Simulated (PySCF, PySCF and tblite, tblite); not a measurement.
# C9H12O: conformers and averaged spectra, part 4 of 4

PySCF and tblite. Atoms count from 0. Earlier steps stand in the parts before.

## (19) Couplings, conformer 4: B3LYP/pcSseg-1+pcJ-1

The job: settings as JSON, then the geometry in Å.

```
{"job": {"xc": "B3LYP", "basis": {"default": "pcSseg-1", "H": "pcJ-1"}, "nuclei": ["H", "F", "P", "Si", "B"], "kind": "j"}, "charge": 0, "multiplicity": 1}
C     -3.806784     0.286462    -0.455600
C     -2.627652    -0.548296     0.014007
C     -1.419821     0.296515     0.354320
O     -0.389450    -0.557534     0.783282
C      0.800504    -0.031097     1.138067
C      1.098345     1.336245     1.109688
C      2.365986     1.773994     1.499723
C      3.338884     0.872033     1.916919
C      3.034568    -0.491967     1.942919
C      1.779537    -0.943015     1.558239
H     -4.672755    -0.347544    -0.696081
H     -3.557499     0.864181    -1.360010
H     -4.128365     1.004374     0.316727
H     -2.900392    -1.139535     0.903289
H     -2.333634    -1.275506    -0.760180
H     -1.094096     0.877011    -0.530571
H     -1.669924     1.026656     1.149478
H      0.354243     2.064734     0.786850
H      2.588030     2.843912     1.473442
H      4.326886     1.224708     2.219845
H      3.787403    -1.214347     2.267977
H      1.523258    -2.003963     1.571636
```

What it wrote:

```text
coarse grid: 18304 points
cycle   1  E = -425.1892990135  dE =  1.374e+00  |g| = 6.692e-01  |ddm| = 4.078e+00
cycle   2  E = -425.1241334642  dE =  6.517e-02  |g| = 8.972e-01  |ddm| = 1.532e+00
cycle   3  E = -425.2851337655  dE = -1.610e-01  |g| = 1.335e-01  |ddm| = 9.780e-01
cycle   4  E = -425.2882853845  dE = -3.152e-03  |g| = 4.536e-02  |ddm| = 1.334e-01
cycle   5  E = -425.2887181039  dE = -4.327e-04  |g| = 1.167e-02  |ddm| = 4.587e-02
cycle   6  E = -425.2887444998  dE = -2.640e-05  |g| = 5.863e-03  |ddm| = 1.679e-02
cycle   7  E = -425.2887537127  dE = -9.213e-06  |g| = 1.353e-03  |ddm| = 6.486e-03
final grid: 176544 points
cycle   8  E = -425.3806271445  dE = -6.159e-05  |g| = 7.731e-03  |ddm| = 4.135e-02
cycle   9  E = -425.3806162435  dE =  1.090e-05  |g| = 1.051e-02  |ddm| = 1.353e-02
cycle  10  E = -425.3806412601  dE = -2.502e-05  |g| = 1.508e-03  |ddm| = 8.159e-03
cycle  11  E = -425.3806417091  dE = -4.490e-07  |g| = 2.290e-04  |ddm| = 1.589e-03
cycle  12  E = -425.3806417189  dE = -9.742e-09  |g| = 7.293e-05  |ddm| = 2.357e-04
cycle  13  E = -425.3806417200  dE = -1.166e-09  |g| = 2.715e-05  |ddm| = 8.173e-05
cycle  14  E = -425.3806417202  dE = -1.705e-10  |g| = 7.063e-06  |ddm| = 2.865e-05
converged SCF energy = -425.3806417202

Indirect spin-spin couplings (Hz)
  i      j    bonds     total        FC       PSO       DSO        SD
 10 H   11 H    2    -14.767   -14.613     2.420    -2.574         -
 10 H   12 H    2    -14.866   -14.713     2.409    -2.562         -
 10 H   13 H    3      4.158     4.281     0.374    -0.497         -
 10 H   14 H    3      4.122     4.246     0.381    -0.505         -
 10 H   15 H    4     -0.640    -0.442     1.185    -1.383         -
 10 H   16 H    4     -0.629    -0.431     1.185    -1.383         -
 11 H   12 H    2    -13.627   -13.497     2.339    -2.468         -
 11 H   13 H    3     17.043    17.446     2.379    -2.781         -
 11 H   14 H    3      4.199     4.322     0.405    -0.528         -
 11 H   16 H    4     -0.319    -0.236     0.295    -0.378         -
 12 H   13 H    3      4.157     4.281     0.410    -0.534         -
 12 H   14 H    3     17.079    17.481     2.378    -2.780         -
 12 H   15 H    4     -0.325    -0.239     0.310    -0.396         -
 13 H   14 H    2    -14.615   -14.626     1.844    -1.833         -
 13 H   15 H    3     13.671    14.078     2.262    -2.670         -
 13 H   16 H    3      5.104     5.150     0.150    -0.196         -
 14 H   15 H    3      5.267     5.307     0.122    -0.163         -
 14 H   16 H    3     13.691    14.098     2.261    -2.669         -
 15 H   16 H    2     -9.731    -9.758     1.458    -1.431         -
 15 H   19 H    7     -0.266    -0.117     0.603    -0.751         -
 15 H   20 H    6     -0.186    -0.015     0.742    -0.912         -
 15 H   21 H    5     -0.242    -0.061     0.896    -1.077         -
 16 H   19 H    7     -0.267    -0.119     0.603    -0.751         -
 16 H   20 H    6     -0.186    -0.016     0.740    -0.910         -
 16 H   21 H    5     -0.241    -0.061     0.890    -1.070         -
 17 H   18 H    3      9.260     9.450    -0.071    -0.118         -
 17 H   19 H    4      0.517     0.822     1.406    -1.712         -
 17 H   20 H    5      0.178     0.504     1.436    -1.761         -
 17 H   21 H    4      2.368     2.691     1.571    -1.895         -
 18 H   19 H    3      8.290     8.531     0.177    -0.419         -
 18 H   20 H    4      1.209     1.528     1.505    -1.824         -
 18 H   21 H    5      0.207     0.532     1.473    -1.798         -
 19 H   20 H    3      8.038     8.265     0.204    -0.430         -
 19 H   21 H    4      0.681     0.996     1.460    -1.774         -
 20 H   21 H    3      9.288     9.509     0.111    -0.333         -
```

Wall time 94 s (1 thread of Arm Neoverse V2, shared host); peak memory 1.5 GiB.

In short: HOMO -6.15 eV, LUMO -0.32 eV; dipole 1.42 D.

## (20) The ensemble: properties at PBE0/pcSseg-1 in chloroform

The job: settings as JSON, then the geometry in Å.

```
{"job": {"study": "conf", "smiles": "CCCOc1ccccc1", "search": {"seed": 5091, "n_embed": 150, "ff_keep": 22, "window": 3.0, "nmax": 6, "temps": [200, 250, 298.15, 350, 400], "t_ref": 298.15, "order": 0.001, "geom": true}, "level": {"nmr": {"xc": "PBE0", "basis": "pcSseg-1", "solvent": "chloroform"}, "sp": {"xc": "CAM-B3LYP", "basis": "def2-SVPD", "solvent": "chloroform"}, "j": {"xc": "B3LYP", "basis": {"default": "pcSseg-1", "H": "pcJ-1"}, "nuclei": ["H", "F", "P", "Si", "B"], "top": 4}}, "kind": "conf"}, "charge": 0, "multiplicity": 1}
C      3.400789    -1.041329     0.170363
C      2.586895    -0.282069     1.205558
C      1.463029     0.533301     0.604535
O      0.568887    -0.346772    -0.034636
C     -0.511103     0.152741    -0.668511
C     -0.826931     1.514858    -0.734428
C     -1.976100     1.923593    -1.414765
C     -2.812990     0.998053    -2.029336
C     -2.490551    -0.359926    -1.960820
C     -1.352295    -0.782568    -1.288437
H      3.883515    -0.351390    -0.540340
H      2.756490    -1.719485    -0.407827
H      4.191698    -1.641689     0.643557
H      2.152795    -0.983071     1.938048
H      3.232061     0.406448     1.777022
H      0.935434     1.107114     1.389341
H      1.864321     1.261780    -0.126913
H     -0.188993     2.261809    -0.261508
H     -2.214156     2.989578    -1.458721
H     -3.709357     1.328168    -2.558105
H     -3.136478    -1.100424    -2.438740
H     -1.084017    -1.839073    -1.224360
```

What it wrote:

```text
conformer  sym    E(xTB)   E(DFT)   G(298.15 K)  weight  dipole/D
    1     C1      0.000    1.048    1.334   0.0628    1.872
    2     C1      0.386    0.000    0.000   0.5971    1.686
    3     C1      0.128    0.862    1.165   0.0836    1.821
    4     Cs      0.197    0.203    0.501   0.2565    1.719

mean shielding (ppm) by class
class atoms           200 K      250 K   298.15 K      350 K      400 K
  0 C  0            172.588    172.675    172.743    172.801    172.847
  1 C  1            159.304    159.454    159.586     159.71    159.811
  2 C  2            116.122    116.124    116.132    116.143    116.154
  3 O  3            207.287     207.44    207.572    207.692    207.789
  4 C  4             20.234     20.294     20.345     20.392     20.429
  5 C  5,9           66.659     66.635     66.615     66.596     66.582
  6 C  6,8           48.998     48.999     49.001     49.002     49.003
  7 C  7             59.677     59.694     59.709     59.724     59.736
  8 H  10,11,12      30.135     30.143     30.149     30.155      30.16
  9 H  13,14         29.512     29.518     29.523     29.528     29.532
 10 H  15,16         27.549     27.534     27.521     27.508     27.498
 11 H  17,21         24.209      24.21     24.211     24.212     24.212
 12 H  18,20          23.71     23.712     23.713     23.714     23.715
 13 H  19            24.118      24.12     24.122     24.124     24.125
```

Wall time 12 min (1 thread of Arm Neoverse V2, shared host). This counts the runs that the step sums up.

The search (ETKDG and KDG, MMFF94s, GFN2-xTB) embedded 150 structures, kept 4 distinct ones after the force field and 4 after xTB; 4 were carried on (window 3.0 kcal/mol at the search's own energies). Energies: CAM-B3LYP/def2-SVPD in chloroform with D3(BJ).

Conformer by conformer (298 K):

```csv
no.,group,mirror pair,ΔE xTB,ΔE DFT,ΔG,weight (%),μ (D),C0–C1–C2–O3 (°),C1–C2–O3–C4 (°),C2–O3–C4–C5 (°),"A, B, C (GHz)"
1,C1,yes,0.00,1.05,1.33,6.3,1.87,178,80,-178,"3.34, 0.70, 0.61"
2,C1,yes,0.39,0.00,0.00,59.7,1.69,62,-179,0,"3.87, 0.66, 0.59"
3,C1,yes,0.13,0.86,1.17,8.4,1.82,58,77,7,"2.95, 0.77, 0.71"
4,Cs,no,0.20,0.20,0.50,25.6,1.72,180,180,0,"4.44, 0.60, 0.53"
```

Energies in kcal/mol. ΔG holds xTB vibrations and rotation, symmetry numbers and mirror pairs.

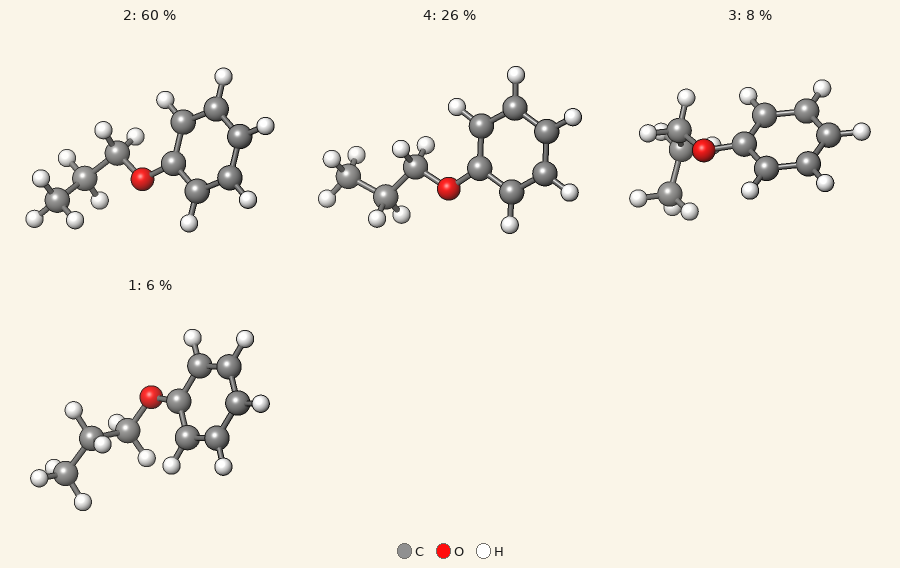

Conformers, most populated first.

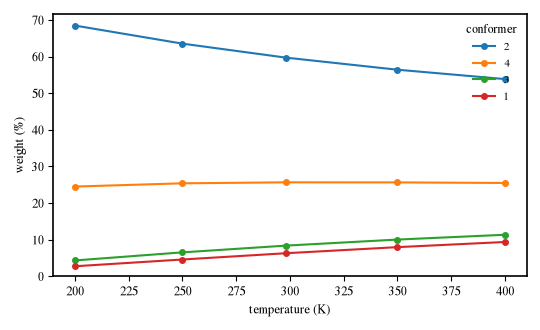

Weights against temperature.

How the weights hang on the way they are made:

```csv
scheme,2,4,3,1,mean μ (D)
DFT free energy,60,26,8,6,1.72
"DFT energy, symmetry counted",57,20,13,10,1.73
DFT energy alone,47,34,11,8,1.73
"xTB energy, symmetry counted",19,13,30,37,1.80
xTB free energy,25,21,24,30,1.78
lowest conformer only,100,0,0,0,1.69
equal weights,25,25,25,25,1.77
conformers found from three starts alone,100,0,0,0,1.69
```

Shifts against references run at the same level (1H TMS 31.25, 17O H2O 341.0, 13C TMS 185.2 ppm of shielding), by class of atoms, at 298 K:

| atoms | environment | no. 2 | no. 4 | no. 3 | average | measured |
| --- | --- | --- | --- | --- | --- | --- |
| C4 | aromatic carbon bearing oxygen | 165.1 | 164.8 | 163.3 | 164.8 | – |
| C6, C8 | aromatic CH | 136.2 | 136.2 | 136.1 | 136.2 | – |
| C7 | aromatic CH | 125.5 | 125.5 | 125.1 | 125.5 | – |
| C5, C9 | aromatic CH | 118.5 | 118.5 | 119.3 | 118.5 | – |
| C2 | sp3 CH2 bonded to O | 68.7 | 70.3 | 67.6 | 69.0 | 69.4 |
| C1 | sp3 CH2 | 26.1 | 26.2 | 22.3 | 25.6 | 22.8 |
| C0 | methyl carbon | 13.2 | 11.1 | 12.3 | 12.4 | 10.6 |
| H18, H20 | hydrogen on an aromatic CH | 7.54 | 7.54 | 7.50 | 7.53 | – |
| H19 | hydrogen on an aromatic CH | 7.13 | 7.14 | 7.09 | 7.12 | – |
| H17, H21 | hydrogen on an aromatic CH | 7.04 | 7.03 | 7.06 | 7.04 | – |
| H15, H16 | hydrogen on an sp3 CH2 bonded to O | 3.70 | 3.59 | 4.18 | 3.73 | 3.86 |
| H13, H14 | hydrogen on an sp3 CH2 | 1.73 | 1.79 | 1.57 | 1.72 | 1.70 |
| H10, H11, H12 | hydrogen on a methyl carbon | 1.15 | 1.05 | 1.01 | 1.10 | 1.05 |
| O3 | ether oxygen | 133.6 | 135.4 | 124.2 | 133.4 | – |

Measured: solution, not stated per compound (mostly CDCl3 or CCl4); Pretsch, Buehlmann, Badertscher, Structure Determination of Organic Compounds, 4th ed. (2009).

Couplings (Hz, B3LYP/pcSseg-1+pcJ-1; one pair named for each class, the eight largest averages at most for each number of bonds), from conformers that hold 100 % of the weight:

```
   pair  bonds  no. 2  no. 4  no. 3  average
H13–H14      2  -15.7  -14.6  -15.9    -15.3
H10–H11      2  -14.2  -14.4  -14.2    -14.3
H15–H16      2  -10.1   -9.7  -14.2    -10.6
H17–H18      3    9.3    9.3    9.3      9.3
H10–H13      3    8.1    8.5    8.2      8.2
H18–H19      3    8.2    8.2    8.2      8.2
H13–H16      3    8.4    5.2    8.4      7.4
H13–H15      3    3.1   13.7    3.3      6.5
H17–H21      4    2.4    2.4    2.4      2.4
H18–H20      4    1.2    1.2    1.2      1.2
H17–H19      4    0.6    0.6    0.6      0.6
```

Effective distances for nuclear Overhauser effects, ⟨r⁻⁶⟩^(−1/6) as a mean over all pairs of two classes, so longer than the nearest pair where a class holds remote atoms (Å): H18···H19 2.49; H15···H17 2.58; H13···H15 2.59; H10···H13 2.64; H17···H18 2.78; H10···H15 3.11; H13···H17 3.85.

## (21) What came out

The summary covers parts 1 to 4.

| quantity | value |
| --- | --- |
| conformers | 4; the first in weight is no. 2 (C1), 60 % at 298 K |
| root-mean-square dipole | 1.72 D |
| averaged 13C shifts (PBE0/pcSseg-1 in chloroform) | 164.8, 136.2, 125.5, 118.5, 69.0, 25.6, 12.4 ppm |
| averaged 1H shifts (PBE0/pcSseg-1 in chloroform) | 7.53, 7.12, 7.04, 3.73, 1.72, 1.10 ppm |

In words: Conformer 2 leads with 60 % at 298 K, and its share goes from 68 % at 200 K to 54 % at 400 K. xTB puts no. 1 lowest, DFT no. 2. Among conformers over 5 %, H15, H16 differ by 0.59 ppm, while the average moves by 0.05 ppm from 200 to 400 K. Against 3 measured 13C shifts the average misses by 1.7 ppm, the leading conformer alone by 2.2 ppm. Against 3 measured 1H shifts the average misses by 0.07 ppm, the leading conformer alone by 0.10 ppm. Vibration is missing from the shifts, so part of that gap is not the functional's. Among vicinal couplings, H13–H15 differs most between the conformers listed (3.1 for no. 2, 13.7 for no. 4, 3.3 for no. 3; average 6.5 Hz).
